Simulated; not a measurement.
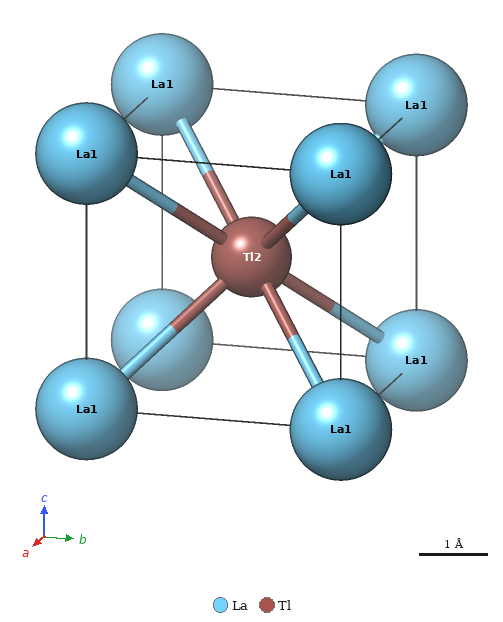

The structure as given in the input (ball-and-stick view of the cell of the calculation, seen slightly off an axis; atoms are numbered from 1 in the order of the input). Near neighbours in the crystal (not all of them lie inside the picture): La has 8 Tl at 3.39 Å; Tl has 8 La at 3.39 Å.

# Elastic-constant calculation, with input and output: LaTl

LaTl (Pm-3m, 2 atoms in the cell), computed with DFT, PBEsol, PAW with the program's default frozen-core files, scalar-relativistic; elastic constants from stresses of strained cells, no spin polarisation.

The structure derives from an entry of the Crystallography Open Database. It belongs to a series of runs on one base structure; here: at zero pressure. Figures and captions count atoms from 1; the log counts them from 0 in places.

**Input file**
```yaml
crystal:
  lattice:
    - [3.91993424056, 0.0, 0.0]
    - [0.0, 3.91993424056, 0.0]
    - [0.0, 0.0, 3.91993424056]
  atoms:
    - { symbol: La, position: [0.0, 0.0, 0.0] }
    - { symbol: Tl, position: [0.5, 0.5, 0.5] }
kpoints:
  mp_grid: { grid: [12, 12, 12] }
scf:
  occupations: { method: fermi_dirac, width: 0.1 }
hamiltonian:
  xc: pbesol
  pseudopotentials: { kind: paw }
elastic:
  mode: relaxed_ion
  stencil: two_point
  amplitude: 0.005
```

Machine: 1 thread of Arm Neoverse V1, 24 GiB of memory available, shared host.

Run as:
```bash
dft run input.yaml --threads 1 --pin off --max-ram 3072MiB --backend cpu --events-out ev --progress --plain --runs-dir out
```

**Output**
```
Engine: dft, aarch64-unknown-linux-gnu
Pseudopotentials: kind: paw
Pseudopotential: La, paw, valence charge 11, recommended cutoff 420 eV (normal), La.paw
Pseudopotential: Tl, paw, valence charge 13, recommended cutoff 420 eV (normal), Tl.paw
Functional definition: PBEsol
  exchange = pbesol_x
  correlation = pbesol_c
Crystal: 2 atoms, lattice volume = 60.233 Å³
Basis set: ecut = 420 eV, 1189 PW (Γ), exchange–correlation on 54×54×54 points (8 copies of the dense FFT grid, shifted against one another)
Bands: 16, of which v1, the nominal top of the filled ones, is band 12 counted from 1 (11 counted from 0)
Symmetry: 48 space group operations
Space group: Pm-3m (ITA 221), of the structure as read, at distance tolerance 3.9e-5 Å
k-points: 84 of 1728
Non-local potential: La, projectors of the file, l = 0: 3, l = 1: 2, l = 2: 2, l = 3: 3
Non-local potential: Tl, projectors of the file, l = 0: 2, l = 1: 2, l = 2: 2, l = 3: 1
PAW form: soft (Blöchl's): semilocal exchange-correlation on the pseudo side does not see the compensation charge
PAW frozen core: La, regenerated for the run's functional, and the local potential with it (the file was generated under x = pbe(κ = 0.804, μ = 0.2195149727645171), c = pbe(β = 0.06672455060314922))
PAW frozen core: Tl, regenerated for the run's functional, and the local potential with it (the file was generated under x = pbe(κ = 0.804, μ = 0.2195149727645171), c = pbe(β = 0.06672455060314922))
PAW one-centre angular grid: La, 590 points (default); XC on 64 Gauss nodes
PAW one-centre angular grid: Tl, 590 points (default); XC on 64 Gauss nodes
Initial density: superposition of atomic densities (neutral atoms: chi_scale 0, normalization atom), corrected by the library's trained network
Initial wavefunctions: pseudopotential atomic-orbital guess
Functional: x = pbesol(κ = 0.804, μ = 0.12345679012345678), c = pbesol(β = 0.046)
SCF iter   1: F=—  HF=-17457.902691 eV  |F-HF|=—  |Δ(HF+E_count)|=         —  Δρ=2.70e-3  dr2=4.19e-3  ethr=1.77e-3  ⟨swp⟩=4.0  Hψ=5666  notcnv=0
preconditioner: auto → Kerker (q_TF=auto, 2.340 Å⁻¹)  [metal: Δε(μ)=0.002 eV  Ē_g=11.567 eV  σ=0.100 eV  W_gap=0.00  n_scr=18 (ndim 8)  ℏωp=22.4 eV  f_vac=0.000  D(μ)=1.64/eV (n_scr^D=6)]
SCF iter   2: F=—  HF=-17457.901162 eV  |F-HF|=—  |Δ(HF+E_count)|=   1.53e-3  Δρ=1.17e-3  dr2=8.00e-4  ethr=1.75e-5  ⟨swp⟩=2.0  Hψ=3361  notcnv=0
SCF iter   3: F=—  HF=-17457.901057 eV  |F-HF|=—  |Δ(HF+E_count)|=   1.04e-4  Δρ=2.74e-4  dr2=3.53e-5  ethr=3.33e-6  ⟨swp⟩=2.1  Hψ=2147  notcnv=0
SCF iter   4: F=—  HF=-17457.901078 eV  |F-HF|=—  |Δ(HF+E_count)|=   2.03e-5  Δρ=6.58e-5  dr2=2.13e-6  ethr=1.47e-7  ⟨swp⟩=2.8  Hψ=2441  notcnv=0
SCF iter   5: F=—  HF=-17457.901078 eV  |F-HF|=—  |Δ(HF+E_count)|=   5.93e-7  Δρ=1.61e-5  dr2=1.41e-7  ethr=8.88e-9  ⟨swp⟩=2.6  Hψ=2354  notcnv=0
SCF iter   6: F=—  HF=-17457.901078 eV  |F-HF|=—  |Δ(HF+E_count)|=   3.80e-8  Δρ=3.87e-6  dr2=9.85e-9  ethr=5.88e-10  ⟨swp⟩=2.0  Hψ=2283  notcnv=0
SCF iter   7: F=—  HF=-17457.901078 eV  |F-HF|=—  |Δ(HF+E_count)|=  3.35e-10  Δρ=9.57e-7  dr2=6.55e-10  ethr=4.11e-11  ⟨swp⟩=2.0  Hψ=1596  notcnv=0
SCF iter   8: F=—  HF=-17457.901078 eV  |F-HF|=—  |Δ(HF+E_count)|=  1.20e-10  Δρ=2.17e-7  dr2=4.03e-11  ethr=2.73e-12  ⟨swp⟩=2.7  Hψ=2333  notcnv=0
SCF iter   9: F=—  HF=-17457.901078 eV  |F-HF|=—  |Δ(HF+E_count)|=  1.09e-11  Δρ=3.48e-8  dr2=4.19e-13  ethr=1.68e-13 (applied; sched 1.00e-12)  ⟨swp⟩=2.5  Hψ=2298  notcnv=0
SCF iter  10: F=-17457.901078 eV  HF=-17457.901078 eV  |F-HF|=3.64e-12  |Δ(HF+E_count)|=    0.00e0  Δρ=4.09e-9  dr2=6.32e-15  ethr=1.00e-12  ⟨swp⟩=4.2  Hψ=4814  notcnv=0
SCF 1 converged in 10 iterations: F = -17457.901078 eV  dr2 = 6.32e-15
  greatest PAW one-centre occupation: 0.972 electrons in one spin orbital (limit 2), on the La atom at site 0 (counted from 0), in its partial waves of l = 0
Crystal: 2 atoms, lattice volume = 59.932 Å³
Symmetry: 16 space group operations
k-points: 196 of 1728
Initial density: handed on by an earlier stage of this run
Initial wavefunctions: those handed on with the density
iter 1 solved again at ethr=1.08e-6 eV; its pass at ethr=3.10e-3 eV (dr2=2.58e-4 eV) is discarded
SCF iter   1: F=—  HF=-17457.900867 eV  |F-HF|=—  |Δ(HF+E_count)|=         —  Δρ=3.80e-4  dr2=2.05e-4  ethr=1.08e-6  ⟨swp⟩=2.3  Hψ=24687  notcnv=0
preconditioner: auto → Kerker (q_TF=auto, 2.342 Å⁻¹)  [metal: Δε(μ)=0.002 eV  Ē_g=11.634 eV  σ=0.100 eV  W_gap=0.00  n_scr=18 (ndim 8)  ℏωp=22.5 eV  f_vac=0.000  D(μ)=1.62/eV (n_scr^D=6)]
SCF iter   2: F=—  HF=-17457.900821 eV  |F-HF|=—  |Δ(HF+E_count)|=   4.57e-5  Δρ=2.21e-4  dr2=7.07e-5  ethr=8.52e-7  ⟨swp⟩=1.6  Hψ=3789  notcnv=0
SCF iter   3: F=—  HF=-17457.900801 eV  |F-HF|=—  |Δ(HF+E_count)|=   2.00e-5  Δρ=4.27e-5  dr2=3.01e-6  ethr=2.95e-7  ⟨swp⟩=2.0  Hψ=3737  notcnv=0
SCF iter   4: F=—  HF=-17457.900799 eV  |F-HF|=—  |Δ(HF+E_count)|=   1.53e-6  Δρ=1.38e-5  dr2=1.55e-7  ethr=1.25e-8  ⟨swp⟩=2.1  Hψ=5363  notcnv=0
SCF iter   5: F=—  HF=-17457.900800 eV  |F-HF|=—  |Δ(HF+E_count)|=   1.70e-7  Δρ=3.20e-6  dr2=9.62e-9  ethr=6.46e-10  ⟨swp⟩=2.1  Hψ=4106  notcnv=0
SCF iter   6: F=—  HF=-17457.900800 eV  |F-HF|=—  |Δ(HF+E_count)|=   1.51e-9  Δρ=6.45e-7  dr2=3.04e-10  ethr=4.01e-11  ⟨swp⟩=2.4  Hψ=4526  notcnv=0
SCF iter   7: F=—  HF=-17457.900800 eV  |F-HF|=—  |Δ(HF+E_count)|=  3.27e-11  Δρ=1.26e-7  dr2=1.03e-11  ethr=1.27e-12  ⟨swp⟩=2.3  Hψ=4956  notcnv=0
SCF iter   8: F=—  HF=-17457.900800 eV  |F-HF|=—  |Δ(HF+E_count)|=  7.28e-12  Δρ=3.16e-8  dr2=7.89e-13  ethr=4.30e-14 (applied; sched 1.00e-12)  ⟨swp⟩=2.0  Hψ=5561  notcnv=0
SCF iter   9: F=-17457.900800 eV  HF=-17457.900800 eV  |F-HF|=3.64e-12  |Δ(HF+E_count)|=  3.64e-12  Δρ=6.69e-9  dr2=3.62e-14  ethr=1.00e-12  ⟨swp⟩=4.6  Hψ=11503  notcnv=0
SCF 2 converged in 9 iterations: F = -17457.900800 eV  dr2 = 3.62e-14
Crystal: 2 atoms, lattice volume = 60.534 Å³
Basis set: ecut = 420 eV, 1197 PW (Γ), exchange–correlation on 54×54×54 points (8 copies of the dense FFT grid, shifted against one another)
iter 1 solved again at ethr=1.55e-10 eV; its pass at ethr=3.10e-3 eV (dr2=3.72e-8 eV) is discarded
SCF iter   1: F=—  HF=-17457.900786 eV  |F-HF|=—  |Δ(HF+E_count)|=         —  Δρ=7.72e-6  dr2=4.33e-8  ethr=1.55e-10  ⟨swp⟩=3.1  Hψ=25792  notcnv=0
preconditioner: auto → Kerker (q_TF=auto, 2.338 Å⁻¹)  [metal: Δε(μ)=0.004 eV  Ē_g=11.628 eV  σ=0.100 eV  W_gap=0.01  n_scr=18 (ndim 8)  ℏωp=22.4 eV  f_vac=0.000  D(μ)=1.63/eV (n_scr^D=6)]
SCF iter   2: F=—  HF=-17457.900792 eV  |F-HF|=—  |Δ(HF+E_count)|=   5.67e-6  Δρ=4.75e-6  dr2=2.05e-8  ethr=1.55e-10  ⟨swp⟩=2.2  Hψ=4988  notcnv=0
SCF iter   3: F=—  HF=-17457.900792 eV  |F-HF|=—  |Δ(HF+E_count)|=   4.91e-9  Δρ=1.04e-6  dr2=3.15e-10  ethr=8.56e-11  ⟨swp⟩=2.0  Hψ=3776  notcnv=0
SCF iter   4: F=—  HF=-17457.900792 eV  |F-HF|=—  |Δ(HF+E_count)|=  2.91e-11  Δρ=2.44e-7  dr2=3.37e-11  ethr=1.31e-12  ⟨swp⟩=2.0  Hψ=5614  notcnv=0
SCF iter   5: F=—  HF=-17457.900792 eV  |F-HF|=—  |Δ(HF+E_count)|=    0.00e0  Δρ=5.05e-8  dr2=1.99e-12  ethr=1.40e-13 (applied; sched 1.00e-12)  ⟨swp⟩=2.0  Hψ=3768  notcnv=0
SCF iter   6: F=—  HF=-17457.900792 eV  |F-HF|=—  |Δ(HF+E_count)|=  3.64e-12  Δρ=1.71e-8  dr2=1.36e-13  ethr=8.30e-15 (applied; sched 1.00e-12)  ⟨swp⟩=2.9  Hψ=5940  notcnv=0
SCF iter   7: F=-17457.900792 eV  HF=-17457.900792 eV  |F-HF|=3.64e-12  |Δ(HF+E_count)|=  7.28e-12  Δρ=3.38e-9  dr2=6.60e-15  ethr=1.00e-12  ⟨swp⟩=4.0  Hψ=11117  notcnv=0
SCF 3 converged in 7 iterations: F = -17457.900792 eV  dr2 = 6.60e-15
Symmetry: 8 space group operations
k-points: 301 of 1728
iter 1 solved again at ethr=1.35e-7 eV; its pass at ethr=3.10e-3 eV (dr2=3.23e-5 eV) is discarded
SCF iter   1: F=—  HF=-17457.900937 eV  |F-HF|=—  |Δ(HF+E_count)|=         —  Δρ=1.57e-4  dr2=1.40e-5  ethr=1.35e-7  ⟨swp⟩=2.7  Hψ=39348  notcnv=0
preconditioner: auto → Kerker (q_TF=auto, 2.340 Å⁻¹)  [metal: Δε(μ)=0.004 eV  Ē_g=11.637 eV  σ=0.100 eV  W_gap=0.01  n_scr=18 (ndim 8)  ℏωp=22.4 eV  f_vac=0.000  D(μ)=1.62/eV (n_scr^D=6)]
SCF iter   2: F=—  HF=-17457.900942 eV  |F-HF|=—  |Δ(HF+E_count)|=   4.85e-6  Δρ=1.03e-4  dr2=6.30e-6  ethr=5.82e-8  ⟨swp⟩=1.0  Hψ=4818  notcnv=0
SCF iter   3: F=—  HF=-17457.900942 eV  |F-HF|=—  |Δ(HF+E_count)|=   4.17e-7  Δρ=9.76e-6  dr2=4.09e-8  ethr=2.63e-8  ⟨swp⟩=1.9  Hψ=6637  notcnv=0
SCF iter   4: F=—  HF=-17457.900942 eV  |F-HF|=—  |Δ(HF+E_count)|=   5.75e-7  Δρ=1.80e-6  dr2=1.37e-9  ethr=1.71e-10  ⟨swp⟩=2.3  Hψ=8413  notcnv=0
SCF iter   5: F=—  HF=-17457.900942 eV  |F-HF|=—  |Δ(HF+E_count)|=  7.28e-11  Δρ=3.64e-7  dr2=4.84e-11  ethr=5.73e-12  ⟨swp⟩=2.3  Hψ=8199  notcnv=0
SCF iter   6: F=—  HF=-17457.900942 eV  |F-HF|=—  |Δ(HF+E_count)|=  3.64e-12  Δρ=8.25e-8  dr2=3.14e-12  ethr=2.02e-13 (applied; sched 1.00e-12)  ⟨swp⟩=2.1  Hψ=7660  notcnv=0
SCF iter   7: F=—  HF=-17457.900942 eV  |F-HF|=—  |Δ(HF+E_count)|=    0.00e0  Δρ=1.69e-8  dr2=1.65e-13  ethr=1.31e-14 (applied; sched 1.00e-12)  ⟨swp⟩=2.0  Hψ=7787  notcnv=0
SCF iter   8: F=-17457.900942 eV  HF=-17457.900942 eV  |F-HF|=3.64e-12  |Δ(HF+E_count)|=    0.00e0  Δρ=3.67e-9  dr2=8.47e-15  ethr=1.00e-12  ⟨swp⟩=4.2  Hψ=17138  notcnv=0
SCF 4 converged in 8 iterations: F = -17457.900942 eV  dr2 = 8.47e-15
iter 1 solved again at ethr=1.02e-10 eV; its pass at ethr=3.10e-3 eV (dr2=2.44e-8 eV) is discarded
SCF iter   1: F=—  HF=-17457.900936 eV  |F-HF|=—  |Δ(HF+E_count)|=         —  Δρ=5.80e-6  dr2=2.54e-8  ethr=1.02e-10  ⟨swp⟩=2.5  Hψ=37722  notcnv=0
SCF iter   2: F=—  HF=-17457.900942 eV  |F-HF|=—  |Δ(HF+E_count)|=   5.90e-6  Δρ=3.69e-6  dr2=1.11e-8  ethr=1.02e-10  ⟨swp⟩=2.2  Hψ=8240  notcnv=0
SCF iter   3: F=—  HF=-17457.900942 eV  |F-HF|=—  |Δ(HF+E_count)|=   1.88e-9  Δρ=7.34e-7  dr2=2.21e-10  ethr=4.61e-11  ⟨swp⟩=2.0  Hψ=5467  notcnv=0
SCF iter   4: F=—  HF=-17457.900942 eV  |F-HF|=—  |Δ(HF+E_count)|=  4.00e-11  Δρ=2.00e-7  dr2=1.45e-11  ethr=9.21e-13 (applied; sched 1.00e-12)  ⟨swp⟩=2.4  Hψ=8179  notcnv=0
SCF iter   5: F=—  HF=-17457.900942 eV  |F-HF|=—  |Δ(HF+E_count)|=  3.64e-12  Δρ=3.49e-8  dr2=6.32e-13  ethr=6.06e-14 (applied; sched 1.00e-12)  ⟨swp⟩=2.6  Hψ=8064  notcnv=0
SCF iter   6: F=-17457.900942 eV  HF=-17457.900942 eV  |F-HF|=7.28e-12  |Δ(HF+E_count)|=  3.64e-12  Δρ=9.32e-9  dr2=4.11e-14  ethr=1.00e-12  ⟨swp⟩=4.3  Hψ=17198  notcnv=0
SCF 5 converged in 6 iterations: F = -17457.900942 eV  dr2 = 4.11e-14
SCF converged after 10 iterations
Free energy (F): -17457.901078 eV
Harris-Foulkes:  -17457.901078 eV  (|F-HF|=3.64e-12)
Internal energy: -17457.845849 eV  (E = F + TS)
E sigma→0 (E₀):  -17457.873464 eV
Entropy (-TS):   -0.055229 eV (-27.615 meV/atom)
Fermi energy:    11.849751 eV
--- Per-component energies (eV) ---
  E_band       = -11.493472
  E_kinetic    = 527.665750
  E_local      = -1183.783789  (includes V_loc(G=0)·N_el)
  E_nonlocal   = 415.417409
  E_hartree    = 429.972738
  E_xc         = -367.180094
  E_vxc        = -289.785488  (∫ρ·V_xc dr)
  E_paw        = -15347.603768  (= ΣΔE_a)
  E_vpaw       = -340.952863  (= ΣTr[D̂ρ^β])
  E_aug_tail   = 0.000034  (compensation charges beyond the density's cutoff)
  E_ewald      = -1932.541903
  E_core_change = 0.207775  (= ΣΔE_core)
  E_smearing   = -0.055229  (= −TS)
  E_closure    = -0.000000  (closes the sum)
  Σ components = -17457.901078   (vs F -17457.901078, Δ=0.00e0)
--- Forces (eV/Å), atoms counted from 1 ---
  atom   1  La    -0.00000000    -0.00000000    -0.00000000
  atom   2  Tl     0.00000000    -0.00000000     0.00000000
  max |Σ_I F_I| component: 2.95e-29 eV/Å
--- Stress (GPa, compression-positive) ---
       -0.003948       0.000000       0.000000
       -0.000000      -0.003948      -0.000000
        0.000000      -0.000000      -0.003948
  P = ⅓ Tr σ = -0.0039 GPa (-0.039 kbar)
--- Band table (eV; the first three rows and the last of 84) ---
  k-point 0: bands = ["-21.0752", "-4.5447", "-4.5447", "-4.5447", "0.4103", "0.4103", "0.5640", "0.5640", "0.5640", "3.7663", "11.5289", "11.5289", "13.2339", "13.2339", "13.2339", "13.5063"]
  k-point 1: bands = ["-21.0724", "-4.5912", "-4.5429", "-4.5429", "0.4124", "0.4267", "0.5648", "0.5653", "0.5653", "3.8619", "11.5270", "11.5418", "13.1344", "13.2083", "13.2083", "13.4971"]
  k-point 2: bands = ["-21.0646", "-4.7150", "-4.5380", "-4.5380", "0.4179", "0.4711", "0.5672", "0.5690", "0.5690", "4.1355", "11.3184", "11.5786", "12.9888", "13.1114", "13.1114", "13.4706"]
  k-point 83: bands = ["-20.9547", "-4.9949", "-4.9949", "-4.9949", "0.5932", "0.5932", "0.5932", "0.7559", "0.7559", "7.1126", "9.3297", "9.3297", "9.3297", "13.5349", "13.5349", "13.5349"]
--- Elastic constants: 2 strain directions × 2 members + reference (group order 48) ---
  dense FFT box of the reference and of every strained cell: 27×27×27
  strains applied: 11, 23; error gains: componentwise 1.00 (the most a stress slope's error grows in a printed constant), spectral 1.73 (1 for all six strains in a standard setting)
  C = ∂σ_k/∂η_j (tension-positive GPa; Voigt order 11 22 33 23 13 12):
        60.109     50.190     50.190     -0.000     -0.000     -0.000
        50.190     60.109     50.190     -0.000     -0.000     -0.000
        50.190     50.190     60.109     -0.000     -0.000     -0.000
         0.000      0.000     -0.000     29.152     -0.000      0.000
         0.000      0.000     -0.000      0.000     29.152      0.000
        -0.000      0.000     -0.000      0.000      0.000     29.152
  reference stress σ⁰ (GPa):      0.004      0.004      0.004      0.000     -0.000      0.000
  C* (energy form; C + prestress term) asymmetry max|C*_kj − C*_jk| = 7.105e-15 GPa — a small one proves nothing (zero by symmetry where the batch's group is 432, −43m or m−3m); a large one is finite-difference/SCF noise where every solve meets its electron count
  moduli (Voigt/Reuss/Hill, GPa): K = 53.50/53.50/53.50   G = 19.47/9.88/14.68   E = 40.34   ν = 0.374
  mechanically stable: yes (min eigenvalue of sym C = 9.92 GPa)
  strain η (Voigt 11):  stress-route row diagonal C_11 = 60.11 GPa, energy-path curvature d²(F+E_count+ΔE)/dδ²/Ω₀ = 60.11 GPa
         δ    σ_11 (GPa)             F (eV)   n_scf  n_hpsi   n_pw
    -5.000e-3      -0.3008      -17457.9007996       9   73106   1193   relax 0 steps, max|allowed force component| 9.47e-30 eV/Å
     5.000e-3       0.3003      -17457.9007918       7   65907   1208   relax 0 steps, max|allowed force component| 9.47e-30 eV/Å
  strain η (Voigt 23):  stress-route row diagonal C_44 = 29.15 GPa, energy-path curvature d²(F+E_count+ΔE)/dδ²/Ω₀ = 29.15 GPa
         δ    σ_23 (GPa)             F (eV)   n_scf  n_hpsi   n_pw
    -5.000e-3      -0.1458      -17457.9009416       8  107438   1201   relax 0 steps, max|allowed force component| 2.60e-29 eV/Å
     5.000e-3       0.1458      -17457.9009416       6   92286   1201   relax 0 steps, max|allowed force component| 1.58e-30 eV/Å
```

**File elastic.tsv**
```
# convention: tension-positive GPa; Voigt order 11 22 33 23 13 12; engineering shear strains; stresses and constants hold the Pulay correction, whose part of sigma0, of c and of each member's stress the lines and columns named pulay_correction_..._gpa give (of
# sigma0_gpa = 3.9477655281e-3 3.9477655281e-3 3.9477655281e-3 9.2644447322e-17 -0.0000000000e0 4.6322223661e-17
# pulay_correction_sigma0_gpa = -2.4125663024e-2 -2.4125663024e-2 -2.4125663024e-2 -1.4136420795e-21 -0.0000000000e0 -1.4136420795e-21
# c_energy_asymmetry_gpa = 7.1054273576e-15
# group_order = 48
# error_gain_componentwise = 1.0000000000e0	error_gain_spectral = 1.7320508076e0
# k_voigt_gpa = 5.3496337396e1	k_reuss_gpa = 5.3496337396e1	k_hill_gpa = 5.3496337396e1
# g_voigt_gpa = 1.9474918013e1	g_reuss_gpa = 9.8774838371e0	g_hill_gpa = 1.4676200925e1
# youngs_gpa = 4.0339670427e1	poisson = 3.7432264092e-1
# min_eigenvalue_gpa = 9.9183425330e0	stable = true
# k	c_k1_gpa	c_k2_gpa	c_k3_gpa	c_k4_gpa	c_k5_gpa	c_k6_gpa	c_energy_k1_gpa	c_energy_k2_gpa	c_energy_k3_gpa	c_energy_k4_gpa	c_energy_k5_gpa	c_energy_k6_gpa	pulay_correction_c_k1_gpa	pulay_correction_c_k2_gpa	pulay_correction_c_k3_gpa	pulay_correction_c_k4_gpa	pu
```

**Summary**

```csv
quantity,value
outcome,converged
space group (tolerance 0.01 Å),Pm-3m (221)
electrons treated,24
free energy,−17457.9011 eV
Fermi energy,11.850 eV
pressure,0.00 GPa
largest force (length of the vector),under 0.001 eV/Å
wall time,78 s
peak memory,0.55 GiB
```

**Remarks**

Spin–orbit coupling is left out, which matters for Tl.
